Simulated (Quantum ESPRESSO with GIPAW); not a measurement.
# AlH3: which site gives which 27Al line?

The values are calculated: DFT, PBEsol, plane-wave PAW (pslibrary 1.0.0 recipes), scalar-relativistic, GIPAW shieldings (Quantum ESPRESSO with GIPAW, a patched development version). Shifts follow from reference lines fitted to measured solids with this functional and these files. 27Al bound to N, or without O or F neighbours: δ = (541.4 − σ) / 0.839, zero at aqueous Al3+, fitted to 4 measured values, from AlCl3, AlN, AlP and KAlH4, with a scatter of 2.1 ppm r.m.s., with σ taken with the shape term of a sphere (3.0 ppm here). Kinds of site that fitted badly were split off after the misses were seen, so the scatter is that of the points kept. Spans are on the shift scale.

```
CELL_PARAMETERS angstrom
3.23396 -5.51647 0.00000
3.23396 5.51647 0.00000
0.00000 0.00000 6.53961
ATOMIC_POSITIONS crystal
Al 0.50000 0.50000 0.50000
Al 0.00000 0.50000 0.50000
Al 0.50000 0.00000 0.50000
Al 0.50000 0.50000 0.00000
Al 0.00000 0.50000 0.00000
Al 0.50000 0.00000 0.00000
H 0.79414 0.59107 0.93947
H 0.40893 0.20586 0.93947
H 0.21532 0.78468 0.93374
H 0.44776 0.55224 0.75000
H 0.99104 0.40735 0.75000
H 0.59265 0.00896 0.75000
H 0.21532 0.78468 0.56626
H 0.79414 0.59107 0.56053
H 0.40893 0.20586 0.56053
H 0.59107 0.79414 0.43947
H 0.20586 0.40893 0.43947
H 0.78468 0.21532 0.43374
H 0.40735 0.99104 0.25000
H 0.00896 0.59265 0.25000
H 0.55224 0.44776 0.25000
H 0.78468 0.21532 0.06626
H 0.59107 0.79414 0.06053
H 0.20586 0.40893 0.06053
```

The cell is a computed entry of the Materials Project; it need not be the form that is stable at ambient conditions. The coordinates shown are those after relaxation (atoms relaxed).

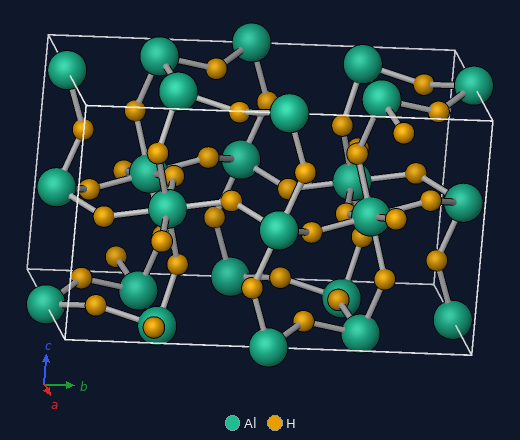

The structure (aluminium teal, hydrogen orange). Some periodic images of atoms are drawn too.

The Al sites:

```tsv
site	atom no.	atoms in cell	site symmetry	surroundings	bonds (Å)
Al(1)	1	2	2/m	AlH6	1.72 to 1.73
Al(2)	2	4	-1	AlH6	1.72 to 1.73
```

The lines to be assigned:

```tsv
line	δ_iso (ppm)	relative area	span (ppm)	skew
A	6.2	2	26.9	-0.61
B	-2.5	1	18.6	-0.25
```

Q: Assign the lines to the sites.

A: A is Al(2) (AlH6); B is Al(1) (AlH6). The areas settle A and B, whose multiplicities are unique.

Wall times in the study that this comes from, which may hold more runs than are used here (PBEsol, AlH3, 24 atoms), all on 4 MPI ranks of Arm Neoverse V2, shared host:

| program | run | k-mesh | cutoff | wall time |
| --- | --- | --- | --- | --- |
| Quantum ESPRESSO's pw.x | SCF | 4×4×3 | 55 Ry | 35 s |
| Quantum ESPRESSO's pw.x | relaxation of atoms | 4×4×3 | 50 Ry | 5.1 min |
| Quantum ESPRESSO's pw.x | SCF | 4×4×4 | 55 Ry | 42 s |
| Quantum ESPRESSO's gipaw.x | NMR shieldings | 4×4×4 | 55 Ry | 6.7 min |

Each time is that of one step. Some steps read the files of earlier runs, which need not all be listed here.

[Banner, clock, file and message-heading lines were taken out of the pw.x and gipaw.x logs.]

[Logs are printed without paths, hosts, clocks, repeated set-up lines and the standing remarks that a program may print on its own settings, such as how far it seeks lower states.]

[Hosts, paths, dates, database ids (printed as entryN), source tags and the programs' standing remarks are cut or masked in the printed files.]

[This study's Quantum ESPRESSO runs used a patched development version (8.0dev).]
